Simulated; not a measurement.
**Single-point calculation, with input and output: Cu**

The run: single-point calculation of Cu (4 atoms in the cell). Method and program: DFT r2SCAN, scalar-relativistic, plane waves, PAW, no spin polarisation.

The structure derives from a Materials Project entry. It belongs to a series of runs on one base structure; here: all atoms moved at random, sigma 0.4 A a component, cell strained at random, sigma 0.03. Figures and captions count atoms from 1; the log counts them from 0 in places.

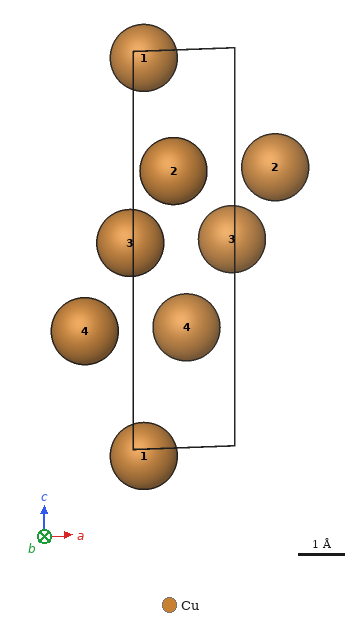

The structure as given in the input (spheres-only view of the reduced cell, along the b axis; atoms are numbered from 1 in the order of the input). An atom can appear more than once, as a periodic image.

## Input
```yaml
crystal:
  lattice:
    - [2.4672623425, 0.074505105, -0.0708369733]
    - [-1.1691078576, 2.2147477535, 0.0639496665]
    - [-0.2314408503, 0.1076388677, 8.6774238855]
  atoms:
    - { symbol: Cu, position: [0.1053514836, 0.1606964244, 0.0171171992] }
    - { symbol: Cu, position: [0.3972285423, 0.5190766536, 0.3041426178] }
    - { symbol: Cu, position: [-0.0277040553, 0.2276002731, 0.480700303] }
    - { symbol: Cu, position: [0.5251240294, 0.0926266489, 0.6980398799] }
basis:
  ecutwfc: 500
kpoints:
  mp_grid: { grid: [18, 18, 4] }
hamiltonian:
  xc: r2scan
scf:
  occupations: { method: gaussian, width: 0.15 }
output:
  forces: true
  stress: true
  eigenvalues: true
  write_density: true
  write_potential: true
  elf: true
  volumetric_format: npy
```

Machine: 2 threads of Intel Xeon (Sapphire Rapids), 32 GiB of memory available, shared host.

Launched with:
```bash
dft run input.yaml --threads 2 --pin off --max-ram 5120MiB --backend cpu --events-out ev --progress --plain --runs-dir out
```

## Log
```
Engine: dft, x86_64-unknown-linux-gnu
Pseudopotentials: kind: paw
Pseudopotential: Cu, paw, valence charge 19, recommended cutoff 500 eV (meta_gga), Cu.paw
Functional definition: r2SCAN
  parameter k0 = 0.174
  parameter k1 = 0.065
  parameter a1 = 4.9479
  exchange = r2scan_x(k0 = k0, k1 = k1, a1 = a1)
  correlation = r2scan_c
Crystal: 4 atoms, lattice volume = 48.127 Å³
Basis set: ecut = 500 eV, 1239 PW (Γ), exchange–correlation on 80×80×256 points (64 copies of the dense FFT grid, shifted against one another)
Bands: 46, of which v1, the nominal top of the filled ones, is band 38 counted from 1 (37 counted from 0)
Symmetry: 1 space group operations
Space group: P1 (ITA 1), of the structure as read, at distance tolerance 3.6e-5 Å
k-points: 652 of 1296 (time reversal used)
Non-local potential: Cu, projectors of the file, l = 0: 3, l = 1: 2, l = 2: 3, l = 3: 1
PAW form: soft (Blöchl's): semilocal exchange-correlation on the pseudo side does not see the compensation charge
PAW frozen core: Cu, regenerated for the run's functional (the file was generated under x = pbe(κ = 0.804, μ = 0.2195149727645171), c = pbe(β = 0.06672455060314922))
PAW one-centre angular grid: Cu, 590 points (default); XC on 160 Gauss nodes
Initial density: superposition of atomic densities (neutral atoms: chi_scale 0, normalization atom), corrected by the library's trained network
Initial wavefunctions: pseudopotential atomic-orbital guess
Functional: x = r2scan, c = r2scan; τ floored in thin density (d = 2e-4 eV/Å³)
SCF iter   1: F=—  HF=-26521.971627 eV  |F-HF|=—  |Δ(HF+E_count)|=         —  Δρ=4.19e-2  dr2=4.82e-1  dr2_τ=1.08e-2  ethr=1.77e-3  ⟨swp⟩=5.1  Hψ=95397  notcnv=0  defer=363
preconditioner: auto → Kerker (q_TF=auto, 2.944 Å⁻¹)  [metal: Δε(μ)=0.006 eV  Ē_g=11.601 eV  σ=0.150 eV  W_gap=0.02  n_scr=18 (ndim 8)  ℏωp=35.5 eV  f_vac=0.000  D(μ)=1.00/eV (n_scr^D=4)]
SCF iter   2: F=—  HF=-26521.934713 eV  |F-HF|=—  |Δ(HF+E_count)|=   3.69e-2  Δρ=1.30e-2  dr2=4.10e-2  dr2_τ=5.23e-3  ethr=6.35e-4  ⟨swp⟩=2.0  Hψ=52492  notcnv=0  defer=1548
SCF iter   3: F=—  HF=-26521.908000 eV  |F-HF|=—  |Δ(HF+E_count)|=   2.67e-2  Δρ=1.04e-2  dr2=4.95e-2  dr2_τ=2.39e-4  ethr=5.40e-5  ⟨swp⟩=2.0  Hψ=55578  notcnv=0  defer=1548
SCF iter   4: F=—  HF=-26521.901632 eV  |F-HF|=—  |Δ(HF+E_count)|=   6.37e-3  Δρ=6.95e-3  dr2=1.26e-2  dr2_τ=1.17e-4  ethr=5.40e-5  ⟨swp⟩=2.0  Hψ=37685  notcnv=0  defer=1544
SCF iter   5: F=—  HF=-26521.898313 eV  |F-HF|=—  |Δ(HF+E_count)|=   3.32e-3  Δρ=1.52e-3  dr2=2.28e-3  dr2_τ=3.46e-5  ethr=1.66e-5  ⟨swp⟩=2.0  Hψ=45661  notcnv=0  defer=1527
SCF iter   6: F=—  HF=-26521.899417 eV  |F-HF|=—  |Δ(HF+E_count)|=   1.10e-3  Δρ=6.46e-4  dr2=1.35e-3  dr2_τ=2.87e-6  ethr=3.00e-6  ⟨swp⟩=2.0  Hψ=39189  notcnv=0  defer=1527
SCF iter   7: F=—  HF=-26521.899358 eV  |F-HF|=—  |Δ(HF+E_count)|=   5.92e-5  Δρ=6.49e-4  dr2=6.14e-4  dr2_τ=1.44e-6  ethr=1.78e-6  ⟨swp⟩=2.4  Hψ=47172  notcnv=0  defer=1527
SCF iter   8: F=—  HF=-26521.899313 eV  |F-HF|=—  |Δ(HF+E_count)|=   4.48e-5  Δρ=4.53e-4  dr2=1.81e-4  dr2_τ=9.42e-7  ethr=8.07e-7  ⟨swp⟩=1.3  Hψ=31542  notcnv=0  defer=1527
SCF iter   9: F=—  HF=-26521.899346 eV  |F-HF|=—  |Δ(HF+E_count)|=   3.28e-5  Δρ=9.51e-5  dr2=1.26e-5  dr2_τ=3.92e-8  ethr=2.38e-7  ⟨swp⟩=2.0  Hψ=39027  notcnv=0  defer=1527
SCF iter  10: F=—  HF=-26521.899344 eV  |F-HF|=—  |Δ(HF+E_count)|=   2.17e-6  Δρ=4.44e-5  dr2=8.19e-7  dr2_τ=1.13e-8  ethr=1.65e-8  ⟨swp⟩=1.2  Hψ=29669  notcnv=0  defer=1527
SCF iter  11: F=—  HF=-26521.899344 eV  |F-HF|=—  |Δ(HF+E_count)|=   5.12e-7  Δρ=4.60e-5  dr2=8.15e-7  dr2_τ=4.56e-9  ethr=1.08e-9  ⟨swp⟩=2.0  Hψ=48316  notcnv=0  defer=1527
SCF iter  12: F=—  HF=-26521.899344 eV  |F-HF|=—  |Δ(HF+E_count)|=   4.37e-8  Δρ=2.91e-5  dr2=2.95e-7  dr2_τ=1.75e-9  ethr=1.07e-9  ⟨swp⟩=2.0  Hψ=42389  notcnv=0  defer=1527
SCF iter  13: F=—  HF=-26521.899344 eV  |F-HF|=—  |Δ(HF+E_count)|=   3.73e-8  Δρ=3.25e-5  dr2=4.52e-7  dr2_τ=1.88e-9  ethr=3.88e-10  ⟨swp⟩=2.0  Hψ=42337  notcnv=0  defer=1527
SCF iter  14: F=-26521.899344 eV  HF=-26521.899344 eV  |F-HF|=7.04e-9  |Δ(HF+E_count)|=   4.61e-8  Δρ=7.20e-6  dr2=2.99e-8  dr2_τ=5.18e-10  ethr=1.32e-10  ⟨swp⟩=10.8  Hψ=216612  notcnv=0
SCF 1 converged in 14 iterations: F = -26521.899344 eV  dr2 = 2.99e-8
  greatest PAW one-centre occupation: 1.000 electrons in one spin orbital (limit 2), on the Cu atom at site 1 (counted from 0), in its partial waves of l = 0
```

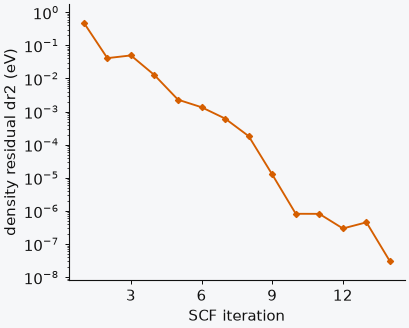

Convergence of the self-consistent field: density residual dr2 against the SCF iteration. The residual falls almost steadily, with no more than small rises.

```
SCF converged after 14 iterations
Free energy (F): -26521.899344 eV
Harris-Foulkes:  -26521.899344 eV  (|F-HF|=7.04e-9)
Internal energy: -26521.887224 eV  (E = F + TS)
E sigma→0 (E₀):  -26521.893284 eV
Entropy (-TS):   -0.012120 eV (-3.030 meV/atom)
Fermi energy:    16.229795 eV
--- Per-component energies (eV) ---
  E_band       = -1586.388040
  E_kinetic    = 1205.212457
  E_local      = -18944.381405  (includes V_loc(G=0)·N_el)
  E_nonlocal   = 1593.647691
  E_hartree    = 8500.890110
  E_xc         = -336.114584
  E_vxc        = -500.227879  (∫ρ·V_xc dr)
  E_paw        = -6720.391854  (= ΣΔE_a)
  E_vpaw       = -1978.583358  (= ΣTr[D̂ρ^β])
  E_aug_tail   = 0.000582  (compensation charges beyond the density's cutoff)
  E_vtau       = 36.146507  (kinetic-family band-sum trace: ∫τ·v_τ [+ j·A + Jᵃ·Aᵃ] dr)
  E_ewald      = -11819.545789
  E_core_change = -1.204432  (= ΣΔE_core)
  E_smearing   = -0.012120  (= −TS)
  E_closure    = 0.000000  (closes the sum)
  Σ components = -26521.899344   (vs F -26521.899344, Δ=0.00e0)
--- Forces (eV/Å), atoms counted from 1 ---
  atom   1  Cu    -0.02245053    -0.09587270    -0.10876786
  atom   2  Cu     3.03799680     3.09294360    -9.83383948
  atom   3  Cu    -2.51666468    -2.60768967     7.27553601
  atom   4  Cu    -0.49888492    -0.38938210     2.66708858
  max |Σ_I F_I| component: 1.72e-5 eV/Å
--- Stress (GPa, compression-positive) ---
       20.252441       6.728506     -19.425958
        6.728507       5.099390     -16.606121
      -19.425957     -16.606120      49.506151
  P = ⅓ Tr σ = 24.9527 GPa (249.527 kbar)
--- Band table (eV; the first three rows and the last of 652) ---
  k-point 0: bands = ["-100.9178", "-100.5873", "-100.1942", "-99.8238", "-57.1869", "-56.6429", "-56.5814", "-56.3588", "-56.3206", "-56.3126", "-56.0213", "-55.9808", "-55.9556", "-55.6340", "-55.6311", "-55.5847", "5.8495", "8.6161", "9.0760", "10.0397", "11.1244", "11.6590", "12.1263", "12.4217", "12.7528", "12.8925", "12.9102", "12.9808", "13.3367", "13.5003", "13.6360", "13.7390", "13.8817", "13.9853", "14.1259", "14.3235", "14.4766", "14.5535", "14.8320", "15.7474", "18.5021", "26.3481", "29.4923", "36.8498", "37.5087", "38.2784"]
  k-point 1: bands = ["-100.9178", "-100.5873", "-100.1942", "-99.8238", "-57.1869", "-56.6429", "-56.5814", "-56.3588", "-56.3206", "-56.3126", "-56.0213", "-55.9808", "-55.9556", "-55.6340", "-55.6311", "-55.5847", "5.8789", "8.2302", "9.5031", "10.0654", "11.1414", "11.6635", "12.1327", "12.4211", "12.7628", "12.9089", "12.9275", "13.0340", "13.3370", "13.4994", "13.6215", "13.7265", "13.8839", "13.9854", "14.1149", "14.3158", "14.4716", "14.5478", "14.7975", "15.1019", "19.5056", "24.8635", "31.2083", "36.8640", "37.4927", "38.0626"]
  k-point 2: bands = ["-100.9178", "-100.5873", "-100.1942", "-99.8238", "-57.1869", "-56.6429", "-56.5814", "-56.3588", "-56.3206", "-56.3126", "-56.0213", "-55.9808", "-55.9556", "-55.6340", "-55.6311", "-55.5847", "5.9105", "8.0099", "9.7345", "10.1220", "11.1646", "11.6696", "12.1405", "12.4210", "12.7711", "12.9079", "12.9395", "13.2372", "13.3530", "13.4818", "13.5265", "13.7029", "13.8865", "13.9897", "14.0684", "14.2731", "14.4083", "14.5423", "14.5722", "14.8896", "20.6476", "23.4770", "33.1304", "35.9332", "36.8790", "37.5067"]
  k-point 651: bands = ["-100.8997", "-100.5771", "-100.1806", "-99.8100", "-57.1858", "-56.7394", "-56.6377", "-56.4070", "-56.3735", "-56.3245", "-56.0897", "-56.0118", "-55.9870", "-55.7439", "-55.6638", "-55.5716", "9.8450", "10.0272", "10.4240", "10.9918", "11.4471", "11.9312", "12.1472", "12.7332", "12.7988", "13.3133", "13.5635", "13.8795", "13.9388", "14.1087", "14.1987", "14.3831", "14.4316", "14.6779", "14.9201", "15.0301", "15.6521", "17.3655", "18.2239", "19.9636", "20.7664", "22.9313", "23.4260", "24.3123", "29.0508", "29.7113"]
```

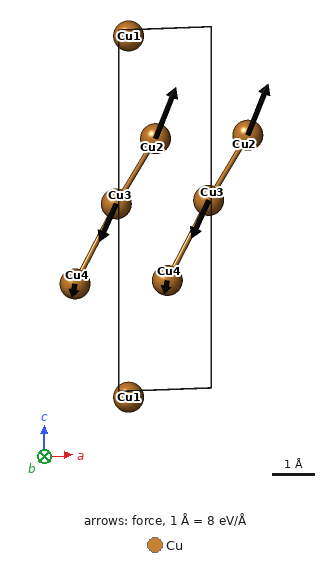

Forces on the atoms as black arrows (ball-and-stick view of the reduced cell, along the b axis; atoms are numbered from 1 in the order of the input); the smallest are left out. The largest act on Cu2 (10.75 eV/Å); Cu3 (8.13 eV/Å). The geometry is not a stationary point of this energy.

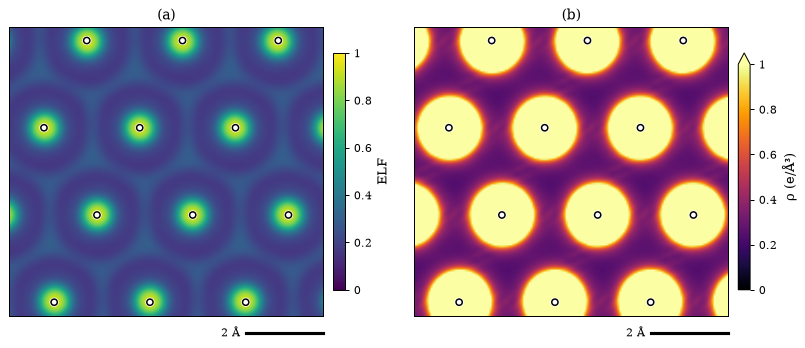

(a) electron localisation function; (b) valence charge density (pseudo) on the (001) plane of the conventional cell. Circles mark the nuclei in the plane (Cu). The section cuts through Cu sites. Away from the nuclei the density in this plane falls to 0.24 e/Å³ at its lowest. The strong features right at Cu lie inside the PAW spheres (semicore, d or f shells) and say nothing about bonding. In a PAW calculation such maps are meaningful between the atoms, not at the nuclei.

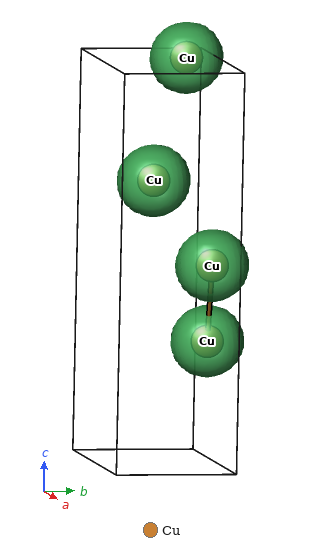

Isosurface of the valence charge density (pseudo) at 1.5 e/Å³ (green), seen slightly off an axis. Sticks mark near contacts. The outline is the cell set on symmetry axes. At this value the density breaks into separate islands; it holds about 80 % of the electrons treated as valence (semicore included). It is pinched off along the Cu–Cu (1.84 Å) contacts. On the grid the lowest density along these lines, outside the cores, is 1.1 e/Å³ (Cu–Cu, 1.84 Å).

## Results in brief

| quantity | value |
| --- | --- |
| outcome | converged |
| space group (tolerance 0.01 Å) | P1 (1) |
| electrons treated | 76 |
| free energy | −26521.8993 eV |
| Fermi energy | 16.230 eV |
| gap on the k-point mesh | none (metallic) |
| pressure | 24.95 GPa |
| largest force (length of the vector) | 10.747 eV/Å |
| wall time | 2.6 min (CPU time 5 min) |
| peak memory | 1.4 GiB |
